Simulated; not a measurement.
# H_F (0) in a 80-atom cell of BaLiF3 (Pm-3m), part 2 of 2

Wanted: the geometry of H_F at charge 0 in BaLiF3 (Pm-3m), and the states that it brings. We take a cell of 80 host atoms with 1 F taken out and 1 H put in.

Plane-wave PAW DFT, PBEsol; relaxation and single points of a defect supercell.

So far: The structure; Relaxing the atoms, PBEsol.

## Step 3: Single point on the relaxed structure

Level of this step: plane-wave PAW DFT, PBEsol; single point of a neutral defect supercell on the structure relaxed with PBEsol.

The relaxed structure is kept and the sampling changed to a 2×2×2 shifted mesh. This run also reports how far each state near the gap is spread.

The sampling is now a 2×2×2 shifted mesh.

Contents of q0.point/input.yaml:

```yaml
crystal:
  checkpoint: "../q0.relax.run"
  host: checkpoint
basis:
  ecutwfc: 420
  xc_grid: 2
hamiltonian:
  xc: pbesol
kpoints:
  mp_grid: { grid: [2, 2, 2], shift: [0.5, 0.5, 0.5] }
scf:
  occupations: { method: fermi_dirac, width: 0.01 }
  max_iter: 80
output:
  forces: true
  eigenvalues: true
  charged_corrections:
    epsilon: 2.69
    static_epsilon: 15.66
    defect_position: [0.5, 0.25, 0.75]
  eigenstates: { localisation: true }
  populations: true
  band_densities: [{ bands: [v1, v1] }, { bands: [c1, c1] }]
  write_density: true
  write_potential: true
  volumetric_format: npy
checkpoint:
  read: "../q0.relax.run"
  write: "../q0.point.run"
  compress: false
  write_wavefunctions: false
  write_every: 100000
```

Command:

```console
> dft run input.yaml --threads 4 --pin off --max-ram 7536MiB --backend cpu --events-out ev --progress --plain --runs-dir out
```

Numbers of over 12 decimals in the logs are rounded to 6 here.

The log of the run:

```text
[...]
crystal.checkpoint: the structure is that of <dir>, a `relax` run, at its step 4: its result, under pbesol at a charge of 0 e; 80 atoms read, 0 with a starting moment; crystal.structure_sha256 for this input is
[...]
Crystal: 80 atoms, lattice volume = 992.541 Å³
Basis set: ecut = 420 eV, 19579 PW (Γ), exchange–correlation on 150×150×150 points (8 copies of the dense FFT grid, shifted against one another)
Bands: 349, of which v1, the nominal top of the filled ones, is band 269 counted from 1 (268 counted from 0)
Symmetry: 1 space group operations
[...]
k-points: 4 of 8 (time reversal used)
[...]
Stability of the state it starts from, as read at its close in the unpolarized treatment: not read negative (Ritz values of 1 − χ₀K, real part plus size of imaginary part, from 1.1 to 1.4, by its mixing steps under no symmetry)
[...]
iter 1 solved again at ethr=3.53e-7 eV; its pass at ethr=3.10e-3 eV (dr2=1.90e-3 eV) is discarded
[...]
SCF iter   6: F=-134831.631989 eV  HF=-134831.631989 eV  |F-HF|=1.75e-10  |Δ(HF+E_count)|=   3.94e-7  Δρ=1.76e-6  dr2=2.78e-8  ethr=1.86e-11  ⟨swp⟩=13.0  Hψ=10808  notcnv=0
SCF 1 converged in 6 iterations: F = -134831.631989 eV  dr2 = 2.78e-8
[...]
SCF converged after 6 iterations
Free energy (F): -134831.631989 eV
[...]
Internal energy: -134831.631989 eV  (E = F + TS)
E sigma→0 (E₀):  -134831.631989 eV
Fermi energy:    9.477926 eV
[...]
--- Forces (eV/Å), atoms counted from 1 ---
  atom   1  Ba     0.00014611    -0.00017432    -0.00104621
  atom   2  Ba     0.00310158     0.00087635    -0.00172037
  [... 11 atoms left out ...]
  atom  14  Li     0.00015148    -0.00100071    -0.00079733
  [... 25 atoms left out ...]
  atom  40  F     -0.00018022     0.00186079     0.00222038
  [... 11 atoms left out ...]
  atom  52  Ba    -0.00095237    -0.00295885     0.00228593
  atom  53  Li    -0.00160898     0.00002645     0.00162152
  [... 1 atom left out ...]
  atom  55  H     -0.00260319     0.00304023    -0.00218560
  [... 2 atoms left out ...]
  atom  58  F      0.00296114    -0.00179993    -0.00111474
  atom  59  F      0.00162024     0.00196210     0.00070152
  atom  60  F      0.00208227    -0.00034502    -0.00291876
  [... 10 atoms left out ...]
  atom  71  Ba    -0.00080928    -0.00528945     0.00286990
  [... 5 atoms left out ...]
  atom  77  F     -0.00236789    -0.00221702    -0.00199340
  [... 3 atoms left out ...]
  max |Σ_I F_I| component: 2.27e-6 eV/Å
--- Band table (eV) ---
[...]
[... further k-points left out ...]
--- Löwdin populations: 80 sites ---
  site symbol       q [e]
     0     Ba      8.1551
     1     Ba      8.1552
  [... 11 atoms left out ...]
    13     Li      2.3256
  [... 25 atoms left out ...]
    39      F      7.7475
  [... 11 atoms left out ...]
    51     Ba      8.1714
    52     Li      2.3256
  [... 1 atom left out ...]
    54      H      1.6261
  [... 2 atoms left out ...]
    57      F      7.7475
    58      F      7.7475
    59      F      7.7475
  [... 10 atoms left out ...]
    70     Ba      8.1714
  [... 5 atoms left out ...]
    76      F      7.7475
  [... 3 atoms left out ...]
  spilling = 0.008938 (of n_electrons = 538.000000)
--- Band densities, each state counted as filled ---
  window                                       electrons  max residual (eV)  cut levels
  bands: [v1, v1]                               2.000000             2.2e-9           0
  bands: [c1, c1]                               2.000000             7.5e-5           0
```

The job ended after 2.3 min (4 threads of Arm Neoverse V1, shared host; peak memory 5.5 GiB).

Reading the cycles: dr2 is the Hartree energy of the density residual (eV), the measure of convergence; HF is the Harris–Foulkes estimate of the energy, which meets the free energy F at convergence.

Under PBEsol at a 2×2×2 shifted mesh the largest force component on this structure is 0.01 eV/Å.

States next to the filling edge at the first k-point, on the run's own zero (eigenstates.tsv). The participation number counts the atoms that a state is spread over, of 80; bands count from 0.

```tsv
spin	band	energy (eV)	occupation	participation	largest share on	share
both	263	4.853	2.00	44.1	F65	0.03
both	264	4.869	2.00	39.6	F65	0.06
both	265	4.870	2.00	46.0	F27	0.03
both	266	4.956	2.00	47.2	F25	0.03
both	267	4.956	2.00	47.8	F30	0.03
both	268	7.106	2.00	2.0	H55	0.70
both	269	11.796	0.00	44.3	Ba51	0.03
both	270	11.825	0.00	44.4	Ba1	0.04
both	271	12.820	0.00	21.0	Ba12	0.11
both	272	12.864	0.00	24.9	H55	0.08
both	273	13.028	0.00	39.3	Ba62	0.05
```

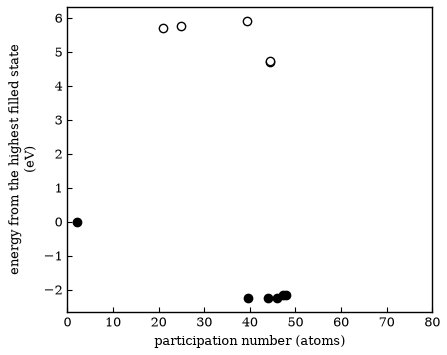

States next to the filling edge at the first k-point: energy against spread. Filled marks are occupied, open marks empty.

Under PBEsol at the first k-point of a 2×2×2 shifted mesh, the highest filled state is spread over 2 of 80 atoms, and the lowest empty one, 4.69 eV above it, is spread over 44 of 80 atoms.

Löwdin populations of the atoms near the centre, and their excess over far atoms of the same element, which can also hold differences between inequivalent host sites (the log counts sites from 0):

```tsv
atom	distance from the centre (Å)	electrons	excess
H55	0.01	1.626	-
Li53	1.99	2.326	0.020
Li14	2.00	2.326	0.020
F58	2.79	7.747	0.001
Ba71	2.79	8.171	0.016
F59	2.79	7.747	0.001
Ba52	2.79	8.171	0.016
F60	2.79	7.747	0.001
```

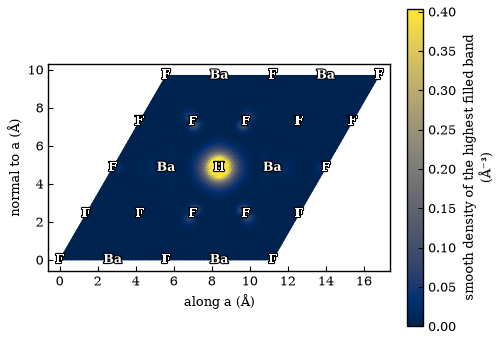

Smooth density of the highest filled band in the ac plane at fractional y = 0.250, through the centre, with atoms of Ba and F and H within 0.45 Å of it.

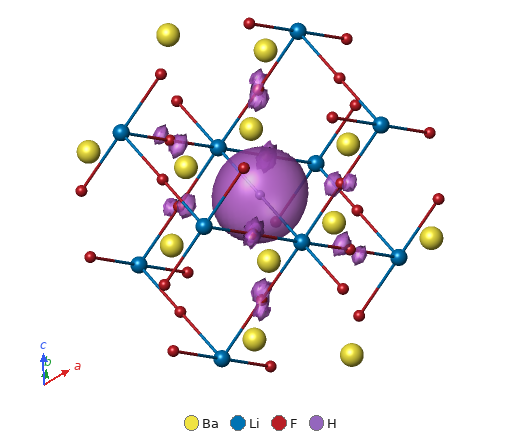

Surface of smooth density of the highest filled band = 0.041 Å⁻³, which holds about 70 % of the integral of its size. Atoms within 5.5 Å of the centre are drawn.

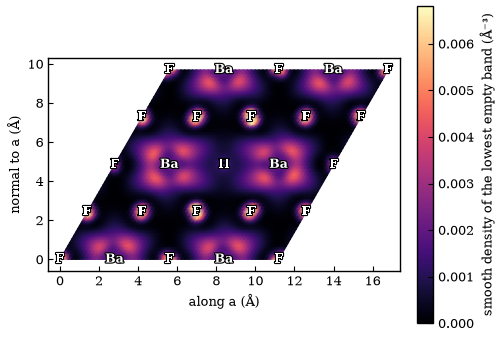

Smooth density of the lowest empty band in the ac plane at fractional y = 0.250, through the centre, with atoms of Ba and F and H within 0.45 Å of it.

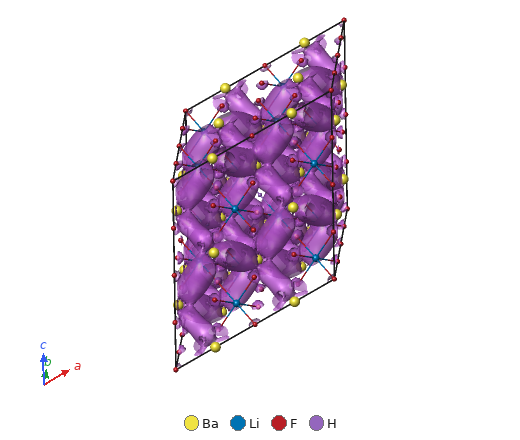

Surface of smooth density of the lowest empty band = 0.0029 Å⁻³, which holds about 70 % of the integral of its size. H lies hidden behind other atoms in this view.

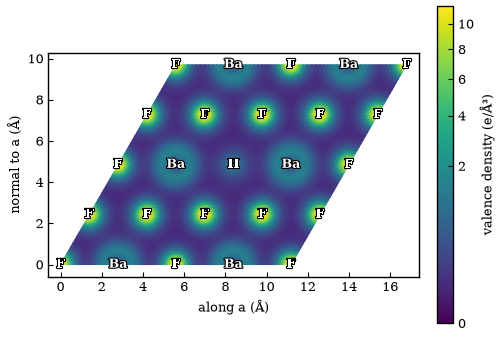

Valence density in the ac plane at fractional y = 0.250, through the centre, with atoms of Ba and F and H within 0.45 Å of it. It is the smooth field of the valence electrons, not physical close to the nuclei. The colour scale is stretched toward low values.

## Step 4: Outcome

- charge: 0
- total moment: none, the run has no spin polarisation
- energy gained in the first finished relaxation of this state as set up: 0.44 eV, from the randomly displaced start
- largest displacement from the ideal sites: 0.02 Å
- neighbours of H55: Li 1.99, Li 2.00, F 2.79, Ba 2.79, F 2.79, F 2.79, F 2.79, F 2.79, F 2.79, Ba 2.79, Ba 2.79, F 2.79, F 2.80, Ba 2.80 Å
- move of H55 off its site: 0.00 Å
- highest filled state at the first k-point: spread over 2 of 80 atoms
- lowest empty state at the first k-point: 4.69 eV above it, spread over 44 of 80 atoms

In words: At charge 0 the cell relaxes by 0.44 eV from its start (a figure that depends in part on that start) in its first finished relaxation; after the last one (PBEsol) atoms stand up to 0.02 Å from the ideal sites; at the first k-point the highest filled state is spread over 2 of 80 atoms and the lowest empty one lies 4.69 eV above it. place-levels (PBEsol) holds charge 0 at 0 μB, and puts (+1/0) at 1.93 eV and (0/−1) at 6.62 eV (with band filling) above the valence top, with a gap of 6.62 eV. The energy fell by 0.440 eV from the randomly displaced start; against the sites as typed, Li14 ends farthest off, by 0.02 Å, once the mean shift is taken out. Keep in mind: PBEsol makes the gap too small and tends to spread out bound carriers; spin–orbit coupling, which can matter with heavy atoms, is left out.

[Logs are printed without paths, hosts, clocks, repeated set-up lines and the standing remarks that a program may print on its own settings, such as how far it seeks lower states.]

[Hosts, paths, dates, database ids (printed as entryN), source tags and the programs' standing remarks are cut or masked in the printed files.]

[A defect's name tells the site on which it was built; relaxed atoms can leave that site.]

[For some hosts the program warned that the k-mesh of the response run may be too coarse for force constants and the static dielectric constant; such warnings are not shown here.]
